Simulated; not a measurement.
# CuCl: response to strain

Aim: deform CuCl (equal xx and yy strain of -1 %) and compute stress, forces and field gradients with LAPW, PAW and all-electron datasets made for the crystal.

Method: DFT PBE, scalar-relativistic.

### Step 1. Starting point

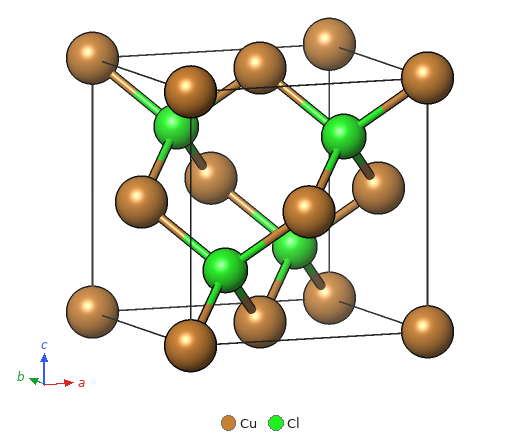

Start, viewed slightly off an axis; copper orange, chlorine green. Atoms on the faces are drawn again on the opposite ones. The cell drawn here is the conventional one.

Coordinates:

```cif
data_structure
_symmetry_space_group_name_H-M 'P 1'
_symmetry_Int_Tables_number 1
_cell_length_a 3.8327
_cell_length_b 3.8327
_cell_length_c 3.8327
_cell_angle_alpha 60.000
_cell_angle_beta 60.000
_cell_angle_gamma 60.000
_cell_volume 39.81
loop_
_atom_site_label
_atom_site_type_symbol
_atom_site_fract_x
_atom_site_fract_y
_atom_site_fract_z
_atom_site_occupancy
Cu1 Cu 0.00000 0.00000 0.00000 1
Cl1 Cl 0.75000 0.75000 0.75000 1
```

Atoms are numbered in the order of the input: Cu1, Cl2.

### Step 2. The deformed structure

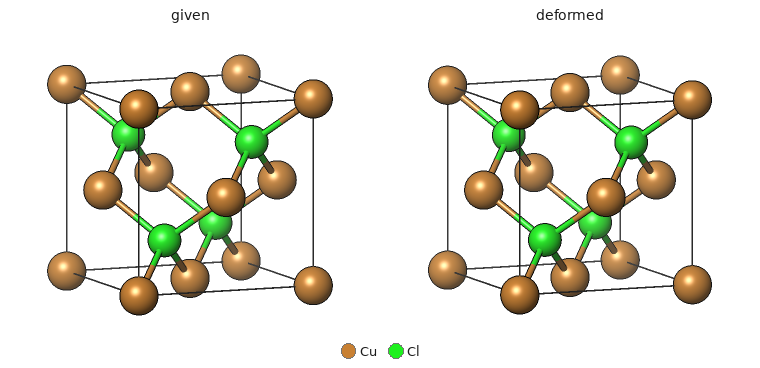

Given and deformed, at one scale.

Space group F-43m before, I-4m2 after.

### Step 3. LAPW, all electrons

input.yaml

```yaml
crystal:
  lattice:
    - [0.0, 2.682999, 2.7101]
    - [2.682999, 0.0, 2.7101]
    - [2.682999, 2.682999, 0.0]
  atoms:
    - { symbol: Cu, position: [0.0, 0.0, 0.0] }
    - { symbol: Cl, position: [0.75, 0.75, 0.75] }
kpoints:
  mp_grid: { grid: [11, 11, 11] }
  band_path:
    path:
      - [0.0, 0.0, 0.0]
      - [0.5, 0.0, 0.5]
      - [0.75, 0.25, 0.5]
      - [0.5, 0.5, 0.5]
      - [0.0, 0.0, 0.0]
      - [0.5, 0.5, 0.0]
      - [0.6274875, 0.6274875, 0.254975]
      - [0.3725125, 0.3725125, 0.745025]
      - [0.0, 0.0, 0.0]
    npoints: 5
scf:
  occupations: { method: fermi_dirac, width: 0.03 }
hamiltonian:
  xc: pbe
  pseudopotentials: { kind: all_electron, lapw: { basis_error: 0.00025 } }
output:
  forces: true
  stress: true
  eigenvalues: true
```

On the command line:

```sh
$ dft run input.yaml --threads 1 --pin off --max-ram 3072MiB --backend cpu --events-out ev --progress --plain --runs-dir out
```

Output, cut to the lines that bear on the results:

```text
LAPW: plane waves up to 9.380 Å⁻¹, error target 2.5e-4 eV per atom; small_component_spin mean_spin; Cl in spheres of 1.045 Å, 15 of its electrons in bands, Dirac shells []; Cu in spheres of 1.287 Å, 19 of its electrons in bands, Dirac shells []
[...]
Pseudopotentials: kind: all_electron
Pseudopotential: Cu, LAPW, valence charge 19, Koelling and Harmon's equation, gaussian nucleus
Pseudopotential: Cl, LAPW, valence charge 15, Koelling and Harmon's equation, gaussian nucleus
Functional definition: PBE
[...]
Crystal: 2 atoms, lattice volume = 39.017 Å³
Basis set: ecut = 335.2354075560119 eV, 537 PW (Γ), exchange–correlation at level 2
Bands: 21, of which v1, the nominal top of the filled ones, is band 17 counted from 1 (16 counted from 0)
Symmetry: 8 space group operations
Space group: I-4m2 (ITA 119), of the structure as read, at distance tolerance 3.4e-5 Å
k-points: 126 of 1331 (time reversal used)
[...]
SCF iter   1: F=—  HF=-57593.299835 eV  |F-HF|=—  |Δ(HF+E_count)|=         —  Δρ=2.46e-2  dr2=3.37e-1  ethr=9.86e-4  ⟨swp⟩=2.0  Hψ=18199  notcnv=0
[...]
the basis was enlarged: its passes take 3.9 MiB over the memory plan, 1 of 1 planned eigensolver slots
[...]
SCF iter   8: F=-57593.079422 eV  HF=-57593.079422 eV  |F-HF|=1.03e-9  |Δ(HF+E_count)|=   1.26e-7  Δρ=9.21e-7  dr2=2.92e-10  ethr=4.66e-10  ⟨swp⟩=3.0  Hψ=8475  notcnv=0
[...]
NSCF: frozen V_eff on 41 k-points
SCF converged after 8 iterations
Free energy (F): -57593.079422 eV
[...]
E sigma→0 (E₀):  -57593.079422 eV
Entropy (-TS):   -0.000000 eV (-0.000 meV/atom)
Fermi energy:    8.224602 eV
[...]
--- Forces (eV/Å), atoms counted from 1 ---
  atom   1  Cu     0.00000000     0.00000000    -0.00000000
  atom   2  Cl    -0.00000000     0.00000000     0.00000000
[...]
--- Stress (GPa, compression-positive) ---
        1.218407      -0.000000       0.000000
       -0.000000       1.218407       0.000000
        0.000000       0.000000       1.103564
  P = ⅓ Tr σ = 1.1801 GPa (11.801 kbar)
--- Band table (eV; the first three rows and the last of 126) ---
  k-point 0: bands = ["-239.7791", "-178.7007", "-178.6990", "-178.6990", "-103.2013", "-60.6303", "-60.6303", "-60.6289", "-9.2090", "2.8899", "2.9065", "2.9065", "6.3641", "6.3776", "7.8975", "7.9109", "7.9109", "8.4744", "14.5430", "14.5610", "14.5610"]
[...]
```

It took 1.8 min on 1 thread of Arm Neoverse N1, shared host; peak memory 0.52 GiB.

This run gives: pressure 1.18 GPa; gap 0.56 eV, direct at Γ.

### Step 4. Frozen-core PAW

input.yaml

```yaml
crystal:
  lattice:
    - [0.0, 2.682999, 2.7101]
    - [2.682999, 0.0, 2.7101]
    - [2.682999, 2.682999, 0.0]
  atoms:
    - { symbol: Cu, position: [0.0, 0.0, 0.0] }
    - { symbol: Cl, position: [0.75, 0.75, 0.75] }
kpoints:
  mp_grid: { grid: [11, 11, 11] }
scf:
  occupations: { method: fermi_dirac, width: 0.03 }
hamiltonian:
  xc: pbe
  pseudopotentials: { kind: paw }
output:
  forces: true
  stress: true
  eigenvalues: true
  efg: { contact_densities: true }
  write_density: true
  write_potential: true
  elf: true
  volumetric_format: npy
```

On the command line:

```sh
$ dft run input.yaml --threads 1 --pin off --max-ram 3072MiB --backend cpu --events-out ev --progress --plain --runs-dir out
```

Output, cut to the lines that bear on the results:

```text
[...]
Pseudopotentials: kind: paw
Pseudopotential: Cu, paw, valence charge 19, recommended cutoff 420 eV (normal)
Pseudopotential: Cl, paw, valence charge 7, recommended cutoff 420 eV (normal)
[... 1 set-up line as earlier in the session ...]
[...]
Crystal: 2 atoms, lattice volume = 39.017 Å³
Basis set: ecut = 420 eV, 749 PW (Γ), exchange–correlation on 54×54×54 points (8 copies of the dense FFT grid, shifted against one another)
Bands: 17, of which v1, the nominal top of the filled ones, is band 13 counted from 1 (12 counted from 0)
[... 2 set-up lines as earlier in the session ...]
k-points: 126 of 1331 (time reversal used)
[...]
SCF iter   1: F=—  HF=-7705.427334 eV  |F-HF|=—  |Δ(HF+E_count)|=         —  Δρ=4.45e-4  dr2=4.37e-5  ethr=1.77e-3  ⟨swp⟩=5.9  Hψ=11141  notcnv=0
[...]
  atom   1  Cu     0.00000000    -0.00000000    -0.00000000
  atom   2  Cl     0.00000000     0.00000000     0.00000000
[...]
--- Stress (GPa, compression-positive) ---
        1.182014       0.000000       0.000000
        0.000000       1.182014       0.000000
        0.000000       0.000000       1.066274
  P = ⅓ Tr σ = 1.1434 GPa (11.434 kbar)
--- PAW observables at the nuclei: V_zz in 10²¹ V/m², potentials from the cell's mean, atoms counted from 1 ---
  atom   1  Cu V_zz =    -0.094387   η = 0.0000   by run symmetry: allowed
            electrostatic potential = -3754.426041 V   contact ρ = 147536.226679 e/Å³
  atom   2  Cl V_zz =    +0.229184   η = 0.0000   by run symmetry: allowed
            electrostatic potential = -1774.725100 V   contact ρ = 24094.349426 e/Å³
--- Band table (eV; the first three rows and the last of 126) ---
  k-point 0: bands = ["-103.5306", "-60.9595", "-60.9595", "-60.9580", "-9.5403", "2.5608", "2.5774", "2.5774", "6.0332", "6.0467", "7.5675", "7.5808", "7.5808", "8.1440", "14.2103", "14.2283", "14.2283"]
[...]
```

Wall time 20 s (1 thread of Arm Neoverse N1, shared host); peak memory 0.41 GiB.

Read from it: pressure 1.14 GPa; gap on the k mesh 0.56 eV (an odd mesh misses the zone boundary); Vzz Cu1 -0.09 (η = 0.00), Cl2 0.23 (η = 0.00) (10²¹ V/m²).

The fields are shown in the conventional cell of this run's space group, carried over from its grid by interpolation.

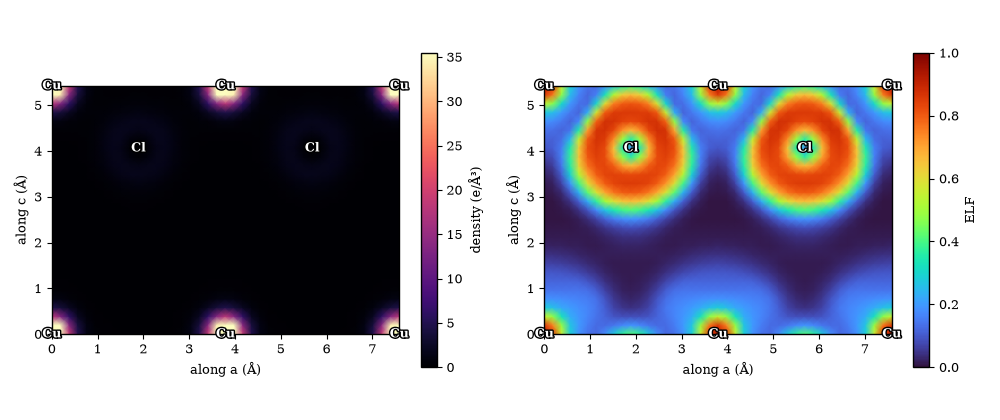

Density (left) and ELF (right) in a lattice plane of the grid's cell (edges 3.79 and 5.42 Å, at 0.000 of the third edge), which holds Cu and Cl. Only atoms in the plane are labelled; the density scale stops at 35.47 e/Å³. Both are smooth fields of the valence electrons: close to the nuclei they are not physical.

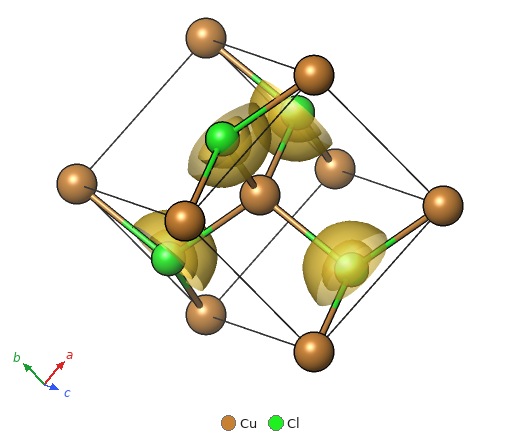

Surface of ELF = 0.82, drawn in one cell.

Maxima of ELF outside the ion cores: 0.88 in the shell around Cl, 0.7 Å from Cl.

### Step 5. All-electron PAW on datasets made for the crystal

input.yaml, as its differences from that of step 4:

```diff
@@ -14,3 +14,3 @@
   xc: pbe
-  pseudopotentials: { kind: paw }
+  pseudopotentials: { kind: all_electron, datasets: crystal }
 output:
@@ -20,5 +20 @@
   efg: { contact_densities: true }
-  write_density: true
-  write_potential: true
-  elf: true
-  volumetric_format: npy
```

On the command line:

```sh
$ dft run input.yaml --threads 1 --pin off --max-ram 3072MiB --backend cpu --events-out ev --progress --plain --runs-dir out
```

Output, cut to the lines that bear on the results:

```text
[...]
[... 1 set-up line as earlier in the session ...]
Pseudopotential: Cu, paw, valence charge 19, recommended cutoff 300 eV (normal), Koelling and Harmon's equation, gaussian nucleus
Pseudopotential: Cl, paw, valence charge 7, recommended cutoff 300 eV (normal), Koelling and Harmon's equation, gaussian nucleus
[... 1 set-up line as earlier in the session ...]
[...]
Crystal: 2 atoms, lattice volume = 39.017 Å³
Basis set: ecut = 300 eV, 459 PW (Γ), exchange–correlation on 48×48×48 points (8 copies of the dense FFT grid, shifted against one another)
Bands: 13, of which v1, the nominal top of the filled ones, is band 9 counted from 1 (8 counted from 0)
[... 2 set-up lines as earlier in the session ...]
k-points: 126 of 1331 (time reversal used)
[...]
--- Forces (eV/Å), atoms counted from 1 ---
  atom   1  Cu     0.00000000     0.00000000     0.00000000
  atom   2  Cl    -0.00000000     0.00000000    -0.00000000
[...]
--- Stress (GPa, compression-positive) ---
        1.217674      -0.000000      -0.000000
       -0.000000       1.217674       0.000000
        0.000000       0.000000       1.102622
  P = ⅓ Tr σ = 1.1793 GPa (11.793 kbar)
  It holds what live shells' own plane waves past their cutoff add
--- PAW observables at the nuclei: V_zz in 10²¹ V/m², potentials from the cell's mean, atoms counted from 1 ---
  atom   1  Cu V_zz =    -0.101309   η = 0.0000   by run symmetry: allowed
            electrostatic potential = -3754.319234 V   contact ρ = 147607.882006 e/Å³
  atom   2  Cl V_zz =    +0.230634   η = 0.0000   by run symmetry: allowed
            electrostatic potential = -1774.717978 V   contact ρ = 24119.181582 e/Å³
--- Band table (eV; the first three rows and the last of 126) ---
  k-point 0: bands = ["-9.2090", "2.8899", "2.9065", "2.9065", "6.3641", "6.3776", "7.8975", "7.9109", "7.9109", "8.4745", "14.5431"]
[...]
```

It took 35 s on 1 thread of Arm Neoverse N1, shared host; peak memory 0.69 GiB.

Read from it: pressure 1.18 GPa; gap on the k mesh 0.56 eV (an odd mesh misses the zone boundary); Vzz Cu1 -0.10 (η = 0.00), Cl2 0.23 (η = 0.00) (10²¹ V/m²).

### Step 6. Stress and forces compared

Stress (GPa, compression positive):

```tsv
method	xx	yy	zz	yz	xz	xy
LAPW	1.22	1.22	1.10	0.00	0.00	0.00
PAW	1.18	1.18	1.07	0.00	0.00	0.00
crystal datasets	1.22	1.22	1.10	0.00	0.00	0.00
```

| method | pressure (GPa) | gap on the k mesh (eV) | Vzz Cu1 (10²¹ V/m²) | Vzz Cl2 (10²¹ V/m²) | SCF cycles, all passes |
| --- | --- | --- | --- | --- | --- |
| LAPW | 1.18 | 0.56 | – | – | 8 |
| PAW | 1.14 | 0.56 | -0.09 | 0.23 | 7 |
| crystal datasets | 1.18 | 0.56 | -0.10 | 0.23 | 8 |

### Step 7. Results

| quantity | value |
| --- | --- |
| pressure | LAPW 1.18, PAW 1.14, crystal datasets 1.18 GPa |
| largest shear or deviatoric stress (LAPW) | 0.08 GPa |

What this shows: The largest part of the stress beyond the pressure is 0.08 GPa in size, in the zz component; the atoms are carried along and not relaxed. No run of the undeformed cell stands beside it, so the pressure holds what the given cell had before the change. PAW: stress within 0.04 GPa of LAPW. Crystal datasets: stress within 0.01 GPa of LAPW.
